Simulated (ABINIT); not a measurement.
# Run report: C, single-point calculation

- system: C (P6₃/mmc, 4 atoms in the cell)
- method: Kohn-Sham DFT of a periodic cell, PBE, JTH PAW PBE v2.0, no spin polarisation (ABINIT 10.8.3)

The structure derives from an entry of the Crystallography Open Database.

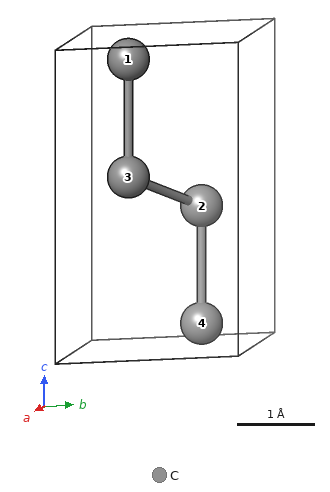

Fig. 1: The structure as given in the input (ball-and-stick view of the cell of the calculation, seen slightly off an axis; atoms are numbered from 1 in the order of the input). Near neighbours in the crystal (not all of them lie inside the picture): C has 4 C at 1.54 Å.

Input:
```
# Pseudopotentials
pp_dirpath "./"
pseudos "C.GGA_PBE-JTH.xml"

# Structure
acell 4.7660782589 4.7660782589 7.7830260169
rprim
     1.0000000000     0.0000000000     0.0000000000
    -0.5000000000     0.8660254038     0.0000000000
     0.0000000000     0.0000000000     1.0000000000
ntypat 1
znucl 6
natom 4
typat 1 1 1 1
xred
     0.6666666667     0.3333333333     0.9375000000
     0.3333333333     0.6666666667     0.4375000000
     0.6666666667     0.3333333333     0.5625000000
     0.3333333333     0.6666666667     0.0625000000

# Plane-wave basis
ecut 544.227725 eV
pawecutdg 40.0

# k points
kptopt 1
ngkpt 10 10 6
nshiftk 1
shiftk 0.0 0.0 0.0

# Exchange and correlation
ixc 11

# Bands and occupations
nband 12
occopt 3
tsmear 0.05 eV

# SCF cycle
nstep 100
tolvrs 1.0e-9

# Output
iomode 3
prtwf 0
prteig 0
prtebands 0
enunit 2
prtden 1
prtvha 1
prtvclmb 1
prtpot 1
```

Launch command:
```bash
abinit run.abi > log 2>&1
```

Log:
```
.Version 10.8.3 of ABINIT
 Symmetries : space group P6_3/m m c (#194); Bravais hP (primitive hexag.)
================================================================================
 Values of the parameters that define the memory need of the present run
     intxc =       0    ionmov =       0      iscf =      17    lmnmax =       8
     lnmax =       4     mgfft =      32  mpssoang =       2    mqgrid =    3001
     natom =       4  nloc_mem =       2    nspden =       1   nspinor =       1
    nsppol =       1      nsym =      24    n1xccc =       1    ntypat =       1
    occopt =       3   xclevel =       2
       mpw =         663          nfft =       12800          nkpt =          56
 PAW method is used; the additional fine FFT grid is defined by:
   mgfftf=        48    nfftf =     43200
================================================================================
================================================================================

--------------------------------------------------------------------------------
------------- Echo of variables that govern the present computation ------------
--------------------------------------------------------------------------------
 -outvars: echo values of preprocessed input variables --------
            acell      4.7660782589E+00  4.7660782589E+00  7.7830260169E+00 Bohr
              amu      1.20110000E+01
             ecut      2.00000000E+01 Hartree
           enunit           2
                       outvar_i_n : Printing only first  50 k-points.
              ixc          11
                       outvar_i_n : Printing only first  50 k-points.
         kptrlatt       10    0    0      0   10    0      0    0    6
          kptrlen      4.66981561E+01
            natom           4
            nband          12
            ngfft          20      20      32
          ngfftdg          30      30      48
             nkpt          56
            nstep         100
             nsym          24
           ntypat           1
                       prtocc : prtvol=0, do not print more k-points.
           occopt           3
        pawecutdg      4.00000000E+01 Hartree
         pawxcdev           0
        prtebands           0
           prteig           0
           prtpot           1
         prtvclmb           1
           prtvha           1
            prtwf           0
            rprim      1.0000000000E+00  0.0000000000E+00  0.0000000000E+00
                      -5.0000000000E-01  8.6602540380E-01  0.0000000000E+00
                       0.0000000000E+00  0.0000000000E+00  1.0000000000E+00
          spgroup         194
           tolvrs      1.00000000E-09
           tsmear      1.83746611E-03 Hartree
            typat      1  1  1  1
           useylm           1
                       outvars : Printing only first  50 k-points.
           xangst      1.2610499991E+00  7.2806755648E-01  3.8611874974E+00
                       2.5825260294E-17  1.4561351130E+00  1.8018874988E+00
                       1.2610499991E+00  7.2806755648E-01  2.3167124984E+00
                       2.5825260294E-17  1.4561351130E+00  2.5741249983E-01
            xcart      2.3830391294E+00  1.3758482829E+00  7.2965868908E+00
                       4.8802669086E-17  2.7516965658E+00  3.4050738824E+00
                       2.3830391294E+00  1.3758482829E+00  4.3779521345E+00
                       4.8802669086E-17  2.7516965658E+00  4.8643912606E-01
             xred      6.6666666667E-01  3.3333333333E-01  9.3750000000E-01
                       3.3333333333E-01  6.6666666667E-01  4.3750000000E-01
                       6.6666666667E-01  3.3333333333E-01  5.6250000000E-01
                       3.3333333333E-01  6.6666666667E-01  6.2500000000E-02
            znucl        6.00000

================================================================================

 chkinp: Checking input parameters for consistency.

================================================================================
== DATASET  1 ==================================================================

--- !DatasetInfo
iteration_state: {dtset: 1, }
dimensions: {natom: 4, nkpt: 56, mband: 12, nsppol: 1, nspinor: 1, nspden: 1, mpw: 663, }
cutoff_energies: {ecut:  20.0, pawecutdg:  40.0, }
electrons: {nelect:   1.60000000E+01, charge:   0.00000000E+00, occopt:   3.00000000E+00, tsmear:   1.83746611E-03, }
meta: {optdriver: 0, ionmov: 0, optcell: 0, iscf: 17, paral_kgb: 0, }
...

 Exchange-correlation functional for the present dataset will be:
  GGA: Perdew-Burke-Ernzerhof functional - ixc=11
  J.P.Perdew, K.Burke, M.Ernzerhof, PRL 77, 3865 (1996)

 Real(R)+Recip(G) space primitive vectors, cartesian coordinates (Bohr,Bohr^-1):
 R(1)=  4.7660783  0.0000000  0.0000000  G(1)=  0.2098161  0.1211374  0.0000000
 R(2)= -2.3830391  4.1275448  0.0000000  G(2)=  0.0000000  0.2422748  0.0000000
 R(3)=  0.0000000  0.0000000  7.7830260  G(3)=  0.0000000  0.0000000  0.1284847
 Unit cell volume ucvol=  1.5310926E+02 bohr^3
 Angles (23,13,12)=  9.00000000E+01  9.00000000E+01  1.20000000E+02 degrees

 Coarse grid specifications (used for wave-functions):

 getcut: wavevector=  0.0000  0.0000  0.0000  ngfft=  20  20  32
         ecut(hartree)=     20.000   => boxcut(ratio)=   2.04231

 Fine grid specifications (used for densities):

 getcut: wavevector=  0.0000  0.0000  0.0000  ngfft=  30  30  48
         ecut(hartree)=     40.000   => boxcut(ratio)=   2.16620

--- Pseudopotential description ------------------------------------------------
- pspini: atom type   1  psp file is ./C.GGA_PBE-JTH.xml
 Pseudopotential format is: paw10
 basis_size (lnmax)=  4 (lmn_size=  8), orbitals=   0   0   1   1
 Spheres core radius: rc_sph= 1.50736703
 Shapefunction is SIN type: shapef(r)=[sin(pi*r/rshp)/(pi*r/rshp)]**2
 Radius for shape functions =  1.30052589
 Compensation charge density is not taken into account in XC energy/potential

   2.79953365E+02                                ecore*ucvol(ha*bohr**3)
--------------------------------------------------------------------------------

================================================================================

--- !BeginCycle
iteration_state: {dtset: 1, }
solver: {iscf: 17, nstep: 100, nline: 4, wfoptalg: 10, }
tolerances: {tolvrs: 1.00E-09, }
...

     iter   Etot(hartree)      deltaE(h)  residm     nres2
 ETOT  1  -22.968359094217    -2.297E+01 1.646E-01 1.749E+01
 ETOT  2  -22.968924769143    -5.657E-04 8.125E-03 2.052E+00
 ETOT  3  -22.965037704363     3.887E-03 7.231E-03 3.551E-02
 ETOT  4  -22.965234693232    -1.970E-04 1.642E-03 2.376E-03
 ETOT  5  -22.965231429665     3.264E-06 7.815E-04 1.755E-04
 ETOT  6  -22.965232202413    -7.727E-07 3.288E-04 4.897E-07
 ETOT  7  -22.965232206488    -4.075E-09 1.407E-04 3.259E-08
 ETOT  8  -22.965232206782    -2.942E-10 3.393E-04 4.596E-10

 At SCF step    8       nres2   =  4.60E-10 < tolvrs=  1.00E-09 =>converged.

 Cartesian components of stress tensor (hartree/bohr^3)
  sigma(1 1)=  1.90582479E-04  sigma(3 2)=  0.00000000E+00
  sigma(2 2)=  1.90582478E-04  sigma(3 1)=  0.00000000E+00
  sigma(3 3)= -6.51714903E-04  sigma(2 1)=  0.00000000E+00

--- !ResultsGS
iteration_state: {dtset: 1, }
comment   : Summary of ground state results
lattice_vectors:
- [  4.7660783,   0.0000000,   0.0000000, ]
- [ -2.3830391,   4.1275448,   0.0000000, ]
- [  0.0000000,   0.0000000,   7.7830260, ]
lattice_lengths: [   4.76608,    4.76608,    7.78303, ]
lattice_angles: [ 90.000,  90.000, 120.000, ] # degrees, (23, 13, 12)
lattice_volume:   1.5310926E+02
convergence: {deltae: -2.942E-10, res2:  4.596E-10, residm:  3.393E-04, diffor: null, }
etotal    :  -2.29652322E+01
entropy   :   0.00000000E+00
fermie    :   4.59321231E-01
cartesian_stress_tensor: # hartree/bohr^3
- [  1.90582479E-04,   0.00000000E+00,   0.00000000E+00, ]
- [  0.00000000E+00,   1.90582478E-04,   0.00000000E+00, ]
- [  0.00000000E+00,   0.00000000E+00,  -6.51714903E-04, ]
pressure_GPa:   2.6533E+00
xred      :
- [  6.6667E-01,   3.3333E-01,   9.3750E-01,  C]
- [  3.3333E-01,   6.6667E-01,   4.3750E-01,  C]
- [  6.6667E-01,   3.3333E-01,   5.6250E-01,  C]
- [  3.3333E-01,   6.6667E-01,   6.2500E-02,  C]
cartesian_forces: # hartree/bohr
- [  4.51968277E-28,   7.82832019E-28,  -5.98970340E-04, ]
- [ -2.25984138E-27,  -2.87038407E-27,  -5.98970340E-04, ]
- [  2.25984138E-27,   1.82660804E-27,   5.98970340E-04, ]
- [ -4.51968277E-28,   2.60944006E-28,   5.98970340E-04, ]
force_length_stats: {min:   5.98970340E-04, max:   5.98970340E-04, mean:   5.98970340E-04, }
...

 Integrated electronic density in atomic spheres:
 ------------------------------------------------
 Atom  Sphere_radius  Integrated_density
    1        1.50737          2.65971355
    2        1.50737          2.65971355
    3        1.50737          2.65971355
    4        1.50737          2.65971355

================================================================================

 ----iterations are completed or convergence reached----

 Mean square residual over all n,k,spin=   11.526E-07; max=  33.931E-05
 reduced coordinates (array xred) for    4 atoms
       0.666666666667      0.333333333333      0.937500000000
       0.333333333333      0.666666666667      0.437500000000
       0.666666666667      0.333333333333      0.562500000000
       0.333333333333      0.666666666667      0.062500000000
 rms dE/dt=  2.6915E-03; max dE/dt=  4.6618E-03; dE/dt below (all hartree)
    1      -0.000000000000     -0.000000000000      0.004661801740
    2       0.000000000000      0.000000000000      0.004661801740
    3      -0.000000000000     -0.000000000000     -0.004661801740
    4       0.000000000000     -0.000000000000     -0.004661801740

 cartesian coordinates (angstrom) at end:
    1      1.26104999913955     0.72806755647788     3.86118749738861
    2      0.00000000000000     1.45613511295576     1.80188749878135
    3      1.26104999913955     0.72806755647788     2.31671249843317
    4      0.00000000000000     1.45613511295576     0.25741249982591

 cartesian forces (hartree/bohr) at end:
    1      0.00000000000000     0.00000000000000    -0.00059897034002
    2     -0.00000000000000    -0.00000000000000    -0.00059897034002
    3      0.00000000000000     0.00000000000000     0.00059897034002
    4     -0.00000000000000     0.00000000000000     0.00059897034002
 frms,max,avg= 3.4581569E-04 5.9897034E-04   0.000E+00  0.000E+00  0.000E+00 h/b

 cartesian forces (eV/Angstrom) at end:
    1      0.00000000000000     0.00000000000000    -0.03080029326187
    2     -0.00000000000000    -0.00000000000000    -0.03080029326187
    3      0.00000000000000     0.00000000000000     0.03080029326187
    4     -0.00000000000000     0.00000000000000     0.03080029326187
 frms,max,avg= 1.7782558E-02 3.0800293E-02   0.000E+00  0.000E+00  0.000E+00 e/A
 length scales=  4.766078258900  4.766078258900  7.783026016900 bohr
              =  2.522099998279  2.522099998279  4.118599997215 angstroms
 Fermi (or HOMO) energy (hartree) =   0.45932   Average Vxc (hartree)=  -0.48998
 Eigenvalues (hartree) for nkpt=  56  k points:
 kpt#   1, nband= 12, wtk=  0.00167, kpt=  0.0000  0.0000  0.0000 (reduced coord)
  -0.41388   -0.19921   -0.11629    0.26650    0.26650    0.37025    0.38698    0.38698
   0.56174    0.56174    0.60139    0.66722
      occupation numbers for kpt#   1
   2.00000    2.00000    2.00000    2.00000    2.00000    2.00000    2.00000    2.00000
   0.00000    0.00000    0.00000    0.00000
 prteigrs : prtvol=0 or 1, do not print more k-points.

 Fermi (or HOMO) energy (eV) =  12.49877   Average Vxc (eV)= -13.33313
 Eigenvalues (   eV  ) for nkpt=  56  k points:
 kpt#   1, nband= 12, wtk=  0.00167, kpt=  0.0000  0.0000  0.0000 (reduced coord)
 -11.26218   -5.42072   -3.16452    7.25185    7.25185   10.07500   10.53027   10.53027
  15.28562   15.28562   16.36458   18.15596
 prteigrs : prtvol=0 or 1, do not print more k-points.

--- !EnergyTerms
iteration_state     : {dtset: 1, }
comment             : Components of total free energy in Hartree
kinetic             :  1.38519237042829E+01
hartree             :  1.97737398084736E+00
xc                  : -8.68956758500238E+00
Ewald energy        : -2.55367483187010E+01
psp_core            :  1.82845484246879E+00
local_psp           : -9.44650123068558E+00
PAW spherical_terms :  3.04981171648942E+00
internal            : -2.29652528903005E+01
'-kT*entropy'       :  1.25327081198538E-15
total_energy        : -2.29652528903005E+01
total_energy_eV     : -6.24916366634599E+02
...

--- !EnergyTermsDC
iteration_state     : {dtset: 1, }
comment             : '"Double-counting" decomposition of free energy'
band_energy         :  7.45196314121110E-01
Ewald energy        : -2.55367483187010E+01
psp_core            :  1.82845484246879E+00
xc_dc               : -1.64243440666579E+00
PAW spherical_terms :  1.64029936199456E+00
internal            : -2.29652322067823E+01
'-kT*entropy'       :  1.25327081198538E-15
total_energy_dc     : -2.29652322067823E+01
total_energy_dc_eV  : -6.24915803807397E+02
...

--- !EnergyTermsWithPAWCore
iteration_state     : {dtset: 1, }
comment             : 'Components of total free energy, including PAW core contributions'
Total energy        : -1.52392921511422E+02
Total energy DC     : -1.52392900827904E+02
Total energy (eV)   : -4.14682264840077E+03
Total energy DC (eV): -4.14682208557357E+03
...

 Cartesian components of stress tensor (hartree/bohr^3)
  sigma(1 1)=  1.90582479E-04  sigma(3 2)=  0.00000000E+00
  sigma(2 2)=  1.90582478E-04  sigma(3 1)=  0.00000000E+00
  sigma(3 3)= -6.51714903E-04  sigma(2 1)=  0.00000000E+00

-Cartesian components of stress tensor (GPa)         [Pressure=  2.6533E+00 GPa]
- sigma(1 1)=  5.60713010E+00  sigma(3 2)=  0.00000000E+00
- sigma(2 2)=  5.60713009E+00  sigma(3 1)=  0.00000000E+00
- sigma(3 3)= -1.91741144E+01  sigma(2 1)=  0.00000000E+00

== END DATASET(S) ==============================================================
================================================================================

 -outvars: echo values of variables after computation  --------
            acell      4.7660782589E+00  4.7660782589E+00  7.7830260169E+00 Bohr
           etotal     -2.2965232207E+01
            fcart      4.5196827696E-28  7.8283201909E-28 -5.9897034002E-04
                      -2.2598413848E-27 -2.8703840700E-27 -5.9897034002E-04
                       2.2598413848E-27  1.8266080445E-27  5.9897034002E-04
                      -4.5196827696E-28  2.6094400636E-28  5.9897034002E-04
            rprim      1.0000000000E+00  0.0000000000E+00  0.0000000000E+00
                      -5.0000000000E-01  8.6602540380E-01  0.0000000000E+00
                       0.0000000000E+00  0.0000000000E+00  1.0000000000E+00
           strten      1.9058247854E-04  1.9058247810E-04 -6.5171490309E-04
                       0.0000000000E+00  0.0000000000E+00  0.0000000000E+00
           xangst      1.2610499991E+00  7.2806755648E-01  3.8611874974E+00
                       2.5825260294E-17  1.4561351130E+00  1.8018874988E+00
                       1.2610499991E+00  7.2806755648E-01  2.3167124984E+00
                       2.5825260294E-17  1.4561351130E+00  2.5741249983E-01
             xred      6.6666666667E-01  3.3333333333E-01  9.3750000000E-01
                       3.3333333333E-01  6.6666666667E-01  4.3750000000E-01
                       6.6666666667E-01  3.3333333333E-01  5.6250000000E-01
                       3.3333333333E-01  6.6666666667E-01  6.2500000000E-02
 Calculation completed.
```

Summary:

| quantity | value |
| --- | --- |
| outcome | converged |
| space group (tolerance 0.01 Å) | P6₃/mmc (194) |
| electrons treated | 16 |
| free energy | −624.9158 eV |
| Fermi energy | 12.499 eV |
| gap on the k-point mesh | 3.58 eV |
| pressure | 2.65 GPa |
| largest force (length of the vector) | 0.031 eV/Å |
| hardware | 1 thread of Arm Neoverse V2, 128 GiB of memory available, shared host |
| wall time | 9.6 s |
| peak memory | 0.11 GiB |
